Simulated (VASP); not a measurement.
# Where the states of NbAs₂ lie

NbAs₂ (space group C2/m, No. 12), a = 9.362 Å, b = 3.402 Å, c = 7.815 Å and β = 119.5°. Calculated in VASP with the r²SCAN+rVV10 functional (9 × 9 × 4 k-points). The cell was relaxed with r²SCAN+rVV10. Zero is the Fermi level.

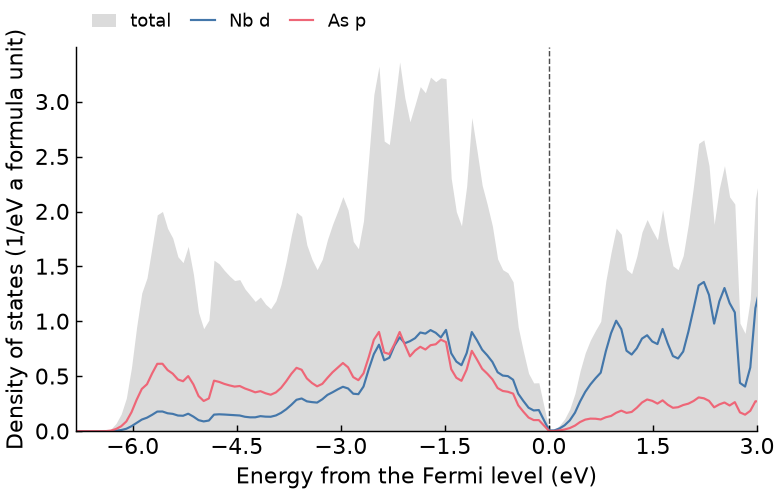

At the Fermi level there are 0.0054 states per eV and formula unit. That is little: over the 2 eV below, the mean is 1.9, so the Fermi level sits in a dip. From about −6.3 eV up to zero the filled states follow one another without a break and hold 11 electrons a formula unit. The uppermost eV alone is a mix of Nb d (35 %) and As p (25 %). The run's other 12 electrons a formula unit lie deeper. The curves by orbital and the shares of the total count only what lies inside spheres round the atoms; the rest lies between them. Spin–orbit coupling isn't included.

Measured cost: 4.6 min on 4 MPI ranks of Intel Xeon Platinum 8488C (Sapphire Rapids), shared host (VASP, SCF and DOS, r2SCAN+rVV10, NbAs2, 6 atoms, k-mesh 9×9×4, cutoff 400 eV).
